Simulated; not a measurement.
# CH on MoS2 (001), part 4 of 4

The task, for MoS2: prepare the clean (001) slab, then find where and how strongly CH adsorbs.

DFT PBE+D3(BJ), scalar-relativistic, plane waves, PAW. The steps go on from the part before.

## (6) Changing settings: hubbard.sites [{species: Mo, l: d, u_eff: 3.0}], hubbard.double_counting fll, occupations.method methfessel_paxton, occupations.width 0.005

Input file input.yaml:

```yaml
crystal:
  lattice:
    - [3.1493511224, 0.0, 0.0]
    - [-1.5746755612, 2.7274180774, 0.0]
    - [0.0, 0.0, 35.3224872127]
  atoms:
    - { symbol: S, position: [0.6666666667, 0.3333333333, 0.240639906] }
    - { symbol: Mo, position: [0.3333333333, 0.6666666667, 0.2849704948] }
    - { symbol: S, position: [0.6666666667, 0.3333333333, 0.3293010838] }
    - { symbol: S, position: [0.3333333333, 0.6666666667, 0.4117880165] }
    - { symbol: Mo, position: [0.6666666667, 0.3333333333, 0.4561050976] }
    - { symbol: S, position: [0.3333333333, 0.6666666667, 0.5004330842] }
    - { symbol: S, position: [0.6666666667, 0.3333333333, 0.5833261972] }
    - { symbol: Mo, position: [0.3333333333, 0.6666666667, 0.6261641529] }
    - { symbol: S, position: [0.6666666667, 0.3333333333, 0.6785094989] }
    - { symbol: C, position: [0.0, 0.0, 0.7072446428], spin: 1.0 }
    - { symbol: H, position: [0.0, 0.0, 0.7387275741] }
basis:
  ecutwfc: 420
kpoints:
  mp_grid: { grid: [9, 9, 1] }
hamiltonian:
  xc: pbe
  dispersion: d3bj
  hubbard: { sites: [{ species: Mo, l: d, u_eff: 3.0 }], double_counting: fll }
scf:
  occupations: { method: methfessel_paxton, width: 0.005 }
output:
  forces: true
  eigenvalues: true
magnetization:
  spin_polarized: true
efield:
  axis: 3
  dipole_correction: true
  ramp_width: 0.04
```

Started as:

```console
> dft run input.yaml --threads 2 --pin off --max-ram 5120MiB --backend cpu --events-out ev --progress --plain --runs-dir out
```

The program printed:

```text
Warning: RAYON_NUM_THREADS=2 ignored (pool sized by the plan → 2); use --threads N
S: projections on atomic orbitals take those of the free atom [Ne] 3s2 3p4, of charge +0.00 (hamiltonian.pseudopotentials.projection_atoms); the dataset's partial waves leave at most 1.6e-7 of an orbital's norm unspanned inside its sphere
Mo: projections on atomic orbitals take those of the free atom [Ar 3d10] 4s2 4p6 4d5 5s1, of charge +0.00 (hamiltonian.pseudopotentials.projection_atoms); the dataset's partial waves leave at most 6.0e-6 of an orbital's norm unspanned inside its sphere
C: projections on atomic orbitals take those of the free atom [He] 2s2 2p2, of charge +0.00 (hamiltonian.pseudopotentials.projection_atoms); the dataset's partial waves leave at most 3.7e-9 of an orbital's norm unspanned inside its sphere
H: projections on atomic orbitals take those of the free atom 1s1, of charge +0.00 (hamiltonian.pseudopotentials.projection_atoms); the dataset's partial waves leave at most 1.2e-11 of an orbital's norm unspanned inside its sphere
Engine: dft, x86_64-unknown-linux-gnu
Pseudopotentials: kind: paw
Pseudopotential: S, paw, valence charge 6, recommended cutoff 420 eV (normal), S.paw
Pseudopotential: Mo, paw, valence charge 14, recommended cutoff 420 eV (normal), Mo.paw
Pseudopotential: C, paw, valence charge 4, recommended cutoff 420 eV (normal), C.paw
Pseudopotential: H, paw, valence charge 1, recommended cutoff 420 eV (normal), H.paw
Functional definition: PBE
  parameter kappa = 0.804
  parameter beta = 0.06672455060314922
  exchange = pbe_x(kappa = kappa, mu = beta*pi^2/3)
  correlation = pbe_c(beta = beta)
Crystal: 11 atoms, lattice volume = 303.406 Å³
Basis set: ecut = 420 eV, 5903 PW (Γ), exchange–correlation on 48×48×480 points (8 copies of the dense FFT grid, shifted against one another)
Bands: 53, of which v1, the nominal top of the filled ones, is band 42 counted from 1 (41 counted from 0)
Symmetry: 6 space group operations
k-points: 12 of 81 (time reversal used)
Non-local potential: S, projectors of the file, l = 0: 2, l = 1: 2, l = 2: 2
Non-local potential: Mo, projectors of the file, l = 0: 3, l = 1: 2, l = 2: 2, l = 3: 1
Non-local potential: C, projectors of the file, l = 0: 2, l = 1: 2, l = 2: 1
Non-local potential: H, projectors of the file, l = 0: 2, l = 1: 1
PAW form: soft (Blöchl's): semilocal exchange-correlation on the pseudo side does not see the compensation charge
PAW one-centre angular grid: S, 110 points (default); XC on 64 Gauss nodes
PAW one-centre angular grid: Mo, 590 points (default); XC on 64 Gauss nodes
PAW one-centre angular grid: C, 110 points (default); XC on 64 Gauss nodes
PAW one-centre angular grid: H, 110 points (default); XC on 64 Gauss nodes
Starting moments: Σ|m| = 1 μB on 1 of 11 sites
Initial wavefunctions: pseudopotential atomic-orbital guess
Functional: x = pbe(κ = 0.804, μ = 0.2195149727645171), c = pbe(β = 0.06672455060314922)
SCF iter   1: F=—  HF=-20547.041275 eV  |F-HF|=—  |Δ(HF+E_count)|=         —  Δρ=3.61e-2 (↑3.21e-2 ↓3.61e-2)  dr2=2.00e1  dr2_m=9.90e-2  M=0.556 μB ∫|m|=0.597 μB  β_m=0.30  ethr=3.10e-3  p=-0.000 e·Å  D=-4.52e-8 V/Å  ΔV_dip=0.00 eV  dr2_dipole=3.15e-5  V_vac-E_F(+/−)=5.61/5.61 eV  ⟨swp⟩=8.0  Hψ=5859  notcnv=0  defer=6
efield: sawtooth ramp at fractional position 0.9697 (placed from the atoms, in the widest stretch of the axis that holds none; the zero of the levels goes with the place), width 0.0400; the density the first Hamiltonian is built on has a dipole p = -0.000 e·Å; the dipole correction subtracts the counter field D = -4.52e-8 V/Å, which shifts the + side's vacuum level by +0.00 eV against the − side's; the planar-averaged density in the ramp window peaks in size at 1.0e-6 e/Å³
preconditioner: auto → Resta (q_TF=auto, 2.198 Å⁻¹)  ε∞=4.4  [insulator: Δε(μ)=0.024 eV  Ē_g=8.899 eV  σ=0.005 eV  W_gap=0.67  n_scr=24 (ndim 8)  ℏωp=16.4 eV  f_vac=0.428  D(μ)=7.62/eV (n_scr^D=22)  ε∞_Penn≈4.4  vacuum switching on, ρ_ref=5.7e-3 e/Å³]
spin=Collinear: Resta preconditioning applied to the charge; magnetization (m = ρ↑ − ρ↓) channel mixes plain (no charge-response kernel on spin).
SCF iter   2: F=—  HF=-20543.589020 eV  |F-HF|=—  |Δ(HF+E_count)|=    3.45e0  Δρ=1.64e-2 (↑1.60e-2 ↓1.64e-2)  dr2=5.24e0  dr2_m=9.21e-2  M=0.284 μB ∫|m|=0.394 μB  β_m=0.30  ethr=3.10e-3  p=0.009 e·Å  D=5.08e-3 V/Å  ΔV_dip=-0.18 eV  dr2_dipole=4.16e-1  V_vac-E_F(+/−)=5.61/5.79 eV  ⟨swp⟩=3.0  Hψ=2719  notcnv=0  defer=105  κ⁻¹=1.0e0(r=1)
SCF iter   3: F=—  HF=-20543.143633 eV  |F-HF|=—  |Δ(HF+E_count)|=   4.45e-1  Δρ=1.31e-2 (↑1.06e-2 ↓1.31e-2)  dr2=2.13e0  dr2_m=4.28e-2  M=0.357 μB ∫|m|=0.405 μB  β_m=0.30  ethr=3.10e-3  p=0.087 e·Å  D=5.21e-2 V/Å  ΔV_dip=-1.84 eV  dr2_dipole=1.10e-1  V_vac-E_F(+/−)=4.56/6.40 eV  ⟨swp⟩=2.9  Hψ=1996  notcnv=0  defer=108  κ⁻¹=2.8e-1(r=2)
SCF iter   4: F=—  HF=-20542.943017 eV  |F-HF|=—  |Δ(HF+E_count)|=   2.01e-1  Δρ=8.59e-3 (↑8.18e-3 ↓8.59e-3)  dr2=9.31e-1  dr2_m=3.42e-2  M=0.235 μB ∫|m|=0.303 μB  β_m=0.30  ethr=2.56e-3  p=0.066 e·Å  D=3.91e-2 V/Å  ΔV_dip=-1.38 eV  dr2_dipole=3.39e-2  V_vac-E_F(+/−)=4.43/5.81 eV  ⟨swp⟩=2.0  Hψ=1574  notcnv=0  defer=96  κ⁻¹=1.1e-2(r=3)
SCF iter   5: F=—  HF=-20542.793036 eV  |F-HF|=—  |Δ(HF+E_count)|=   1.50e-1  Δρ=3.68e-3 (↑3.68e-3 ↓3.58e-3)  dr2=8.24e-2  dr2_m=2.04e-2  M=0.235 μB ∫|m|=0.280 μB  β_m=0.30  ethr=1.12e-3  p=0.103 e·Å  D=6.13e-2 V/Å  ΔV_dip=-2.17 eV  dr2_dipole=1.64e-3  V_vac-E_F(+/−)=3.41/5.58 eV  ⟨swp⟩=2.6  Hψ=2017  notcnv=0  defer=92  κ⁻¹=1.6e-3(r=4)
SCF iter   6: F=—  HF=-20542.805666 eV  |F-HF|=—  |Δ(HF+E_count)|=   1.26e-2  Δρ=2.77e-3 (↑2.77e-3 ↓2.49e-3)  dr2=2.78e-2  dr2_m=1.25e-2  M=0.235 μB ∫|m|=0.266 μB  β_m=0.30  ethr=9.93e-5  p=0.103 e·Å  D=6.15e-2 V/Å  ΔV_dip=-2.17 eV  dr2_dipole=2.87e-4  V_vac-E_F(+/−)=3.28/5.45 eV  ⟨swp⟩=2.3  Hψ=1981  notcnv=0  defer=91  κ⁻¹=3.5e-4(r=5)
SCF iter   7: F=—  HF=-20542.817078 eV  |F-HF|=—  |Δ(HF+E_count)|=   1.14e-2  Δρ=1.80e-3 (↑1.67e-3 ↓1.80e-3)  dr2=5.83e-3  dr2_m=7.70e-3  M=0.235 μB ∫|m|=0.259 μB  β_m=0.30  ethr=3.35e-5  p=0.110 e·Å  D=6.55e-2 V/Å  ΔV_dip=-2.31 eV  dr2_dipole=4.25e-4  V_vac-E_F(+/−)=3.03/5.35 eV  ⟨swp⟩=2.7  Hψ=2083  notcnv=0  defer=91  κ⁻¹=9.7e-6(r=6)
SCF iter   8: F=—  HF=-20542.824043 eV  |F-HF|=—  |Δ(HF+E_count)|=   6.97e-3  Δρ=1.42e-3 (↑1.33e-3 ↓1.42e-3)  dr2=1.30e-3  dr2_m=5.02e-3  M=0.231 μB ∫|m|=0.251 μB  β_m=1.00  ethr=7.03e-6  p=0.113 e·Å  D=6.73e-2 V/Å  ΔV_dip=-2.38 eV  dr2_dipole=1.96e-5  V_vac-E_F(+/−)=2.94/5.32 eV  ⟨swp⟩=3.0  Hψ=2007  notcnv=0  defer=91
Mixer restart at iter 8: flushing history
spin-set hold released at iteration 8 (site moments contracting): the magnetisation degrees of freedom join the quasi-Newton model from the next iteration; the mixer history was flushed
SCF iter   9: F=—  HF=-20542.831141 eV  |F-HF|=—  |Δ(HF+E_count)|=   7.10e-3  Δρ=6.05e-4 (↑5.98e-4 ↓6.05e-4)  dr2=1.02e-3  dr2_m=8.21e-4  M=0.210 μB ∫|m|=0.222 μB  β_m=1.00  ethr=1.57e-6  p=0.112 e·Å  D=6.70e-2 V/Å  ΔV_dip=-2.37 eV  dr2_dipole=1.02e-4  V_vac-E_F(+/−)=2.92/5.28 eV  ⟨swp⟩=3.2  Hψ=2553  notcnv=0  defer=91  κ⁻¹=1.0e0(r=1)
[... 4 lines left out ...]
SCF iter  14: F=—  HF=-20542.837249 eV  |F-HF|=—  |Δ(HF+E_count)|=         —  Δρ=8.13e-5 (↑7.19e-5 ↓8.13e-5)  dr2=4.48e-5  dr2_m=7.41e-6  M=0.086 μB ∫|m|=0.089 μB  β_m=1.20  ethr=2.03e-7  p=0.113 e·Å  D=6.75e-2 V/Å  ΔV_dip=-2.38 eV  dr2_dipole=2.92e-6  V_vac-E_F(+/−)=2.89/5.28 eV  ⟨swp⟩=2.4  Hψ=2142  notcnv=0  defer=91
Mixer restart at iter 14: flushing history
iteration 14: the input's own smearing fills from here on; a Gaussian of 0.005 eV has filled iterations ahead of it
SCF iter  15: F=—  HF=-20542.837274 eV  |F-HF|=—  |Δ(HF+E_count)|=   2.46e-5  S|Δr|=    0.00e0  Δρ=5.09e-5 (↑5.09e-5 ↓4.21e-5)  dr2=2.80e-5  dr2_m=6.10e-7  M=0.086 μB ∫|m|=0.090 μB  β_m=1.20  ethr=5.39e-8  p=0.113 e·Å  D=6.76e-2 V/Å  ΔV_dip=-2.39 eV  dr2_dipole=3.98e-7  V_vac-E_F(+/−)=2.89/5.28 eV  ⟨swp⟩=2.3  Hψ=2004  notcnv=0  defer=91  κ⁻¹=1.0e0(r=1)
SCF iter  16: F=—  HF=-20542.837279 eV  |F-HF|=—  |Δ(HF+E_count)|=   5.49e-6  S|Δr|=    0.00e0  Δρ=3.74e-5 (↑3.74e-5 ↓3.49e-5)  dr2=1.50e-5  dr2_m=1.13e-7  M=0.086 μB ∫|m|=0.090 μB  β_m=1.20  ethr=3.38e-8  p=0.113 e·Å  D=6.76e-2 V/Å  ΔV_dip=-2.39 eV  dr2_dipole=3.93e-7  V_vac-E_F(+/−)=2.89/5.27 eV  ⟨swp⟩=1.6  Hψ=1240  notcnv=0  defer=91  κ⁻¹=7.0e-2(r=2)
SCF iter  17: F=—  HF=-20542.837290 eV  |F-HF|=—  |Δ(HF+E_count)|=   1.10e-5  S|Δr|=    0.00e0  Δρ=1.55e-5 (↑1.55e-5 ↓1.31e-5)  dr2=2.39e-6  dr2_m=1.36e-7  M=0.086 μB ∫|m|=0.090 μB  β_m=1.20  ethr=1.81e-8  p=0.114 e·Å  D=6.77e-2 V/Å  ΔV_dip=-2.39 eV  dr2_dipole=8.42e-9  V_vac-E_F(+/−)=2.88/5.27 eV  ⟨swp⟩=2.3  Hψ=1974  notcnv=0  defer=91  κ⁻¹=2.6e-2(r=3)
SCF iter  18: F=—  HF=-20542.837293 eV  |F-HF|=—  |Δ(HF+E_count)|=   2.80e-6  S|Δr|=    0.00e0  Δρ=5.80e-6 (↑5.80e-6 ↓5.66e-6)  dr2=4.33e-7  dr2_m=2.27e-8  M=0.086 μB ∫|m|=0.089 μB  β_m=1.20  ethr=2.88e-9  p=0.114 e·Å  D=6.77e-2 V/Å  ΔV_dip=-2.39 eV  dr2_dipole=4.59e-10  V_vac-E_F(+/−)=2.88/5.27 eV  ⟨swp⟩=2.5  Hψ=2051  notcnv=0  defer=91  κ⁻¹=6.6e-3(r=4)
SCF iter  19: F=—  HF=-20542.837293 eV  |F-HF|=—  |Δ(HF+E_count)|=   3.67e-7  S|Δr|=    0.00e0  Δρ=3.57e-6 (↑3.44e-6 ↓3.57e-6)  dr2=1.39e-7  dr2_m=2.60e-9  M=0.086 μB ∫|m|=0.089 μB  β_m=1.20  ethr=5.21e-10  p=0.114 e·Å  D=6.78e-2 V/Å  ΔV_dip=-2.39 eV  dr2_dipole=2.01e-10  V_vac-E_F(+/−)=2.88/5.27 eV  ⟨swp⟩=2.2  Hψ=1910  notcnv=0  defer=91  κ⁻¹=1.1e-3(r=5)
iter 20 did not close the SCF: its close was put off for a magnetic moment that had not settled (scf_convergence_deferred on its scf_iter line)
SCF iter  20: F=-20542.837293 eV  HF=-20542.837293 eV  |F-HF|=1.12e-8  |Δ(HF+E_count)|=   1.04e-7  S|Δr|=    0.00e0  Δρ=2.06e-6 (↑1.71e-6 ↓2.06e-6)  dr2=2.84e-8  dr2_m=2.87e-9  M=0.086 μB ∫|m|=0.089 μB  β_m=1.20  ethr=1.20e-10  p=0.114 e·Å  D=6.78e-2 V/Å  ΔV_dip=-2.39 eV  dr2_dipole=8.50e-10  V_vac-E_F(+/−)=2.87/5.27 eV  ⟨swp⟩=14.6  Hψ=5858  notcnv=0  κ⁻¹=2.2e-4(r=6)
SCF iter  21: F=-20542.837293 eV  HF=-20542.837293 eV  |F-HF|=1.27e-9  |Δ(HF+E_count)|=   2.32e-8  S|Δr|=    0.00e0  Δρ=7.79e-7 (↑7.66e-7 ↓7.79e-7)  dr2=5.96e-9  dr2_m=5.28e-11  M=0.086 μB ∫|m|=0.089 μB  ethr=3.43e-11  p=0.114 e·Å  D=6.78e-2 V/Å  ΔV_dip=-2.39 eV  dr2_dipole=4.27e-11  V_vac-E_F(+/−)=2.87/5.27 eV  ⟨swp⟩=2.2  Hψ=4019  notcnv=0
SCF 1 converged in 21 iterations: F = -20542.837293 eV  dr2 = 5.96e-9
this state was not tested for a lower state beside it, because cold or Methfessel-Paxton smearing, or corrected tetrahedra, fill the levels in a way that the test cannot read (fill_not_monotonic; see scf.lower_state_search)
SCF converged after 21 iterations
Magnetization: 0.0864 μB (41.5432 up, 41.4568 down)
Absolute magnetization: 0.0894 μB (∫|ρ↑−ρ↓|, with the PAW one-centre terms)
Spin contamination: 0.0002 ħ² per cell (⟨S²⟩ above its minimum at these occupations)
Per-site moments (μB) at R_I (Å): [(-2.3748666073563157e-7, 0.9898346322789416), (1.1689054451167395e-7, 0.9898346322789416), (-1.5876752013480761e-6, 0.9898346341805507), (-1.428211468880558e-6, 0.9897062116705077), (4.801601377520111e-5, 0.9897062116705077), (-5.9986918430184984e-5, 0.9898098908563446), (0.002127050786109398, 0.9757817776963992), (0.028130639537874078, 0.9757817776963992), (0.007424632255911761, 0.8589866469323689), (0.0050381026180559155, 0.4587228682833069), (-2.6380091968987156e-5, 0.4587228682833069)]
Free energy (F): -20542.837293 eV
Harris-Foulkes:  -20542.837293 eV  (|F-HF|=1.27e-9)
Internal energy: -20542.837275 eV  (E = F + TS)
E sigma→0 (E₀):  -20542.837289 eV
Entropy (-TS):   -0.000019 eV (-0.002 meV/atom)
Fermi energy:    4.420164 eV
Dipole field:    D = 0.067763 V/Å  (p = 0.113621 e·Å, saw-weighted, corrected)
Work function:   Φ+ = 2.8743 eV   Φ− = 5.2679 eV
Levels:          The Fermi level and band energies are counted from a zero that moves with the ramp; work functions are not
--- Per-component energies (eV) ---
  E_band       = -996.540734
  E_kinetic    = 2068.758730
  E_local      = -100572.214590  (includes V_loc(G=0)·N_el)
  E_nonlocal   = 627.273177
  E_hartree    = 49314.655684
  E_xc         = -1191.154794
  E_vxc        = -1284.528899  (∫ρ·V_xc dr)
  E_hubbard    = 11.053914  (on-site DFT+U / exact-exchange correction)
  E_vhub       = -1.505152  (the Hubbard potential's part of the band-sum identity)
  E_paw        = -13304.030465  (= ΣΔE_a)
  E_vpaw       = -467.148741  (= ΣTr[D̂ρ^β])
  E_aug_tail   = -0.001183  (compensation charges beyond the density's cutoff)
  E_efield     = 0.003850  (sawtooth field / dipole correction)
  E_vefield    = 3.527923  (∫n·V_field dr)
  E_ewald      = 42506.646483
  E_disp       = -3.828080  (pairwise vdW)
  E_smearing   = -0.000019  (= −TS)
  E_closure    = 0.000000  (closes the sum)
  Σ components = -20542.837293   (vs F -20542.837293, Δ=0.00e0)
--- Forces (eV/Å), atoms counted from 1 ---
  atom   1  S      0.00000000    -0.00000000    -0.03359541
  atom   2  Mo    -0.00000000    -0.00000000     0.02608717
  atom   3  S      0.00000000    -0.00000000     0.00717362
  atom   4  S      0.00000000     0.00000000     0.00009740
  atom   5  Mo     0.00000000     0.00000000    -0.00294471
  atom   6  S      0.00000000     0.00000000    -0.00908364
  atom   7  S      0.00000000    -0.00000000    -0.01934818
  atom   8  Mo    -0.00000000     0.00000000     0.00030252
  atom   9  S      0.00000000    -0.00000000     0.19070943
  atom  10  C      0.00000000     0.00000000    -0.15373971
  atom  11  H      0.00000000     0.00000000    -0.00567787
  max |Σ_I F_I| component: 1.94e-5 eV/Å
--- Band table (eV; the first three rows and the last of 24) ---
  k-point 0 ↑: bands = ["-57.0336", "-57.0299", "-56.6354", "-31.1839", "-31.1806", "-30.9572", "-30.9572", "-30.9520", "-30.9520", "-30.7188", "-30.6181", "-30.6181", "-13.3259", "-10.5660", "-10.3905", "-9.8774", "-9.2522", "-8.9881", "-6.9891", "-2.5716", "-2.2349", "-1.7577", "-0.0033", "0.7217", "0.7217", "1.1060", "1.1060", "1.1222", "1.1222", "1.3331", "1.6782", "1.6782", "2.3381", "2.3564", "2.3564", "2.3915", "2.3915", "3.1671", "3.5906", "3.5906", "3.9965", "4.2787", "4.3739", "6.2014", "6.2014", "6.4959", "6.6284", "6.6284", "6.6564", "6.6564", "6.7598", "6.7598", "6.8646"]
  k-point 1 ↑: bands = ["-57.0283", "-57.0246", "-56.6298", "-31.1740", "-31.1707", "-31.0072", "-31.0020", "-30.9685", "-30.9634", "-30.7098", "-30.6669", "-30.6294", "-13.1394", "-10.3778", "-10.2046", "-9.7347", "-9.1612", "-8.9125", "-6.9346", "-2.3776", "-2.0563", "-1.5690", "-0.4197", "-0.0440", "0.5008", "0.7063", "0.7308", "0.9559", "1.2755", "1.3022", "1.3228", "1.5549", "1.6109", "2.0649", "2.1045", "2.4929", "2.7426", "3.1571", "3.3630", "3.6970", "3.8245", "3.9904", "5.1628", "6.1446", "6.3356", "6.3644", "6.4551", "6.4922", "6.5322", "6.5646", "6.6648", "6.7019", "6.9385"]
  k-point 2 ↑: bands = ["-57.0151", "-57.0114", "-56.6161", "-31.1489", "-31.1456", "-31.1320", "-31.1267", "-30.9970", "-30.9918", "-30.7916", "-30.6837", "-30.6577", "-12.5981", "-9.8635", "-9.7014", "-9.3523", "-8.9159", "-8.7118", "-6.8683", "-2.2643", "-1.9774", "-1.6927", "-1.2461", "-0.4189", "-0.0896", "-0.0788", "0.0574", "0.2454", "0.5582", "0.8452", "1.4687", "1.5180", "1.6292", "1.8179", "1.8521", "2.3148", "2.6307", "2.9092", "3.0400", "3.0805", "3.2607", "3.9267", "4.9088", "5.7696", "6.1259", "6.1300", "6.2718", "6.5241", "6.6395", "6.7814", "6.9711", "7.2589", "7.4852"]
  k-point 11 ↓: bands = ["-56.9842", "-56.9805", "-56.5613", "-31.2696", "-31.2642", "-31.2225", "-31.2173", "-31.0884", "-31.0852", "-30.8926", "-30.8534", "-30.6066", "-10.1511", "-8.2435", "-8.2183", "-8.2084", "-8.1984", "-8.1631", "-8.1308", "-3.5058", "-3.2927", "-1.9147", "-1.7743", "-1.6648", "-1.1119", "-1.0574", "-1.0061", "-0.4825", "-0.3505", "-0.3231", "0.0744", "0.2033", "0.5583", "0.8324", "1.1421", "1.6438", "1.6575", "2.5729", "3.6232", "3.7277", "4.0196", "4.7998", "5.3284", "5.3534", "5.3699", "5.8320", "6.4980", "7.0781", "7.2858", "7.3207", "7.9750", "8.2402", "8.7905"]
Occupation matrices written to <dir>
```

It took 20 s on 2 threads of Intel Xeon 6975P-C (Granite Rapids), shared host; peak memory 0.84 GiB.

| run | ending | energy change | gap (eV) | abs. moment (μB) | force (eV/Å) | cycles | time |
| --- | --- | --- | --- | --- | --- | --- | --- |
| step 5 | converged | 0 | 0.00 | 0.00 | 0.05 | - | 4.9 min |
| variant | converged | +1.01 eV/atom (σ→0) (Hubbard term changed: no physical gain or loss) | 0.00 | 0.09 | 0.19 | 21 | 20 s |

Changing the Hubbard U, double counting of the Hubbard term and smearing moves the energy by +1.01 eV/atom (σ→0 values), and the absolute moment goes from 0.00 to 0.09 μB and the largest force goes from 0.05 to 0.19 eV/Å. The U term adds an energy of its own, so the shift says nothing about which run is better.

## (7) Adsorption of CH: the sites compared

The adsorption energy counts from the clean slab and the free CH (-260.367 eV, from a separate run in a box, with its spin free); negative means bound. Places are fractions of a and b; there is one adsorbate per 8.6 Å². Heights count from the highest slab atom, and bonded means within 1.25 times the sum of covalent radii.

```tsv
start	ends at	E_ads (eV)	height (Å)	shortest contact (Å)	Δφ, top (eV)	Δ dipole (e·Å)	moment (μB)	in one piece
top (S) at (0.67, 0.33)	(0.67, 0.33), 1 bonded	-2.35	1.54	C–S 1.54	n/a	+0.111	0.43	yes
hollow (nearest S) at (0.00, 0.00)	(0.00, 0.00), 3 bonded	-1.72	1.01	C–S 2.08	n/a	+0.106	0.00	yes
```

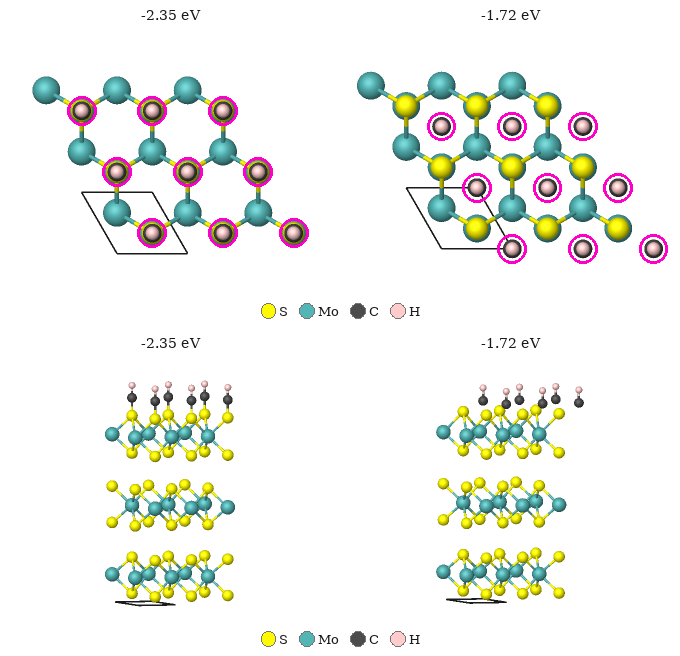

The relaxed ends in the table's order, from above (the anchoring atom ringed) and from the side. 3×3 surface cells are drawn (two deep in side views), with atoms on the cell's edges repeated; the outline under the slab is one cell, and the vacuum is left out.

## (8) What came out

This closing draws on all 4 parts.

| quantity | value |
| --- | --- |
| clean slab: gap on the mesh | 1.08 eV |
| clean slab: ionisation potential | 5.30 eV |
| clean slab: electron affinity | 4.22 eV |
| CH: lowest end | E_ads -2.35 eV, from the top (S) start, 1 bonded, 1.54 Å high |

**Reading.** CH binds with 2.35 eV at best, a strong chemical bond; the ends span 0.63 eV. It puts states into the slab's gap, which goes from 1.08 eV to none (metal or semimetal). A start on a symmetric site keeps its symmetry, so an end may be a saddle point and not a minimum.
